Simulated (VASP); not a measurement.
# Atoms in SnTe

SnTe (space group Fm3̄m, No. 225), with a = 6.406 Å. Cell and atoms were relaxed with PBE in VASP.

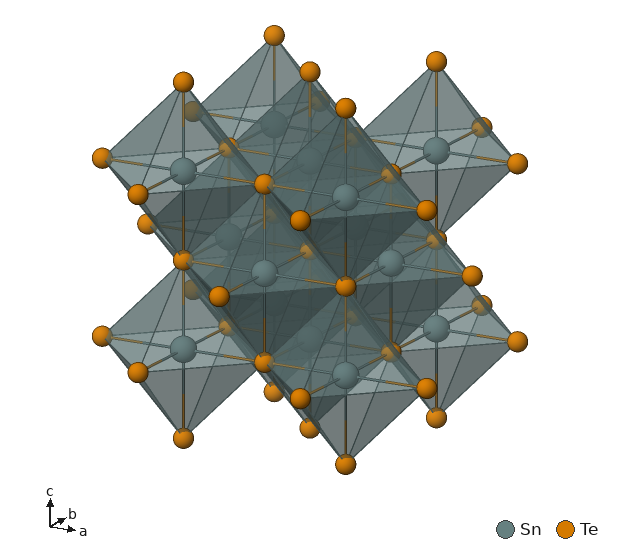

The Sn atoms sit inside the shaded polyhedra. Thin lines mark the conventional cell. Atoms beyond the cell are drawn where they complete the neighbours of those inside.

Each Sn has six Te neighbours, 3.20 Å away, at the corners of a regular octahedron. The SnTe₆ octahedra share edges and corners with one another. Each Te is bound to six Sn. Taken together, the bonds run through the whole crystal in three dimensions.

With 4 formula units in a cell of 262.9 Å³ the density is 6.22 g/cm³. The relaxed cell's volume is 4.5 % larger than the measured one.

Cost of the run (VASP, cell relaxation, PBE, spin-orbit, SnTe, 2 atoms, k-mesh 6×6×6, cutoff 400 eV): 53 s of wall time on 2 MPI ranks of AMD EPYC 9R14 (Zen 4), shared host.
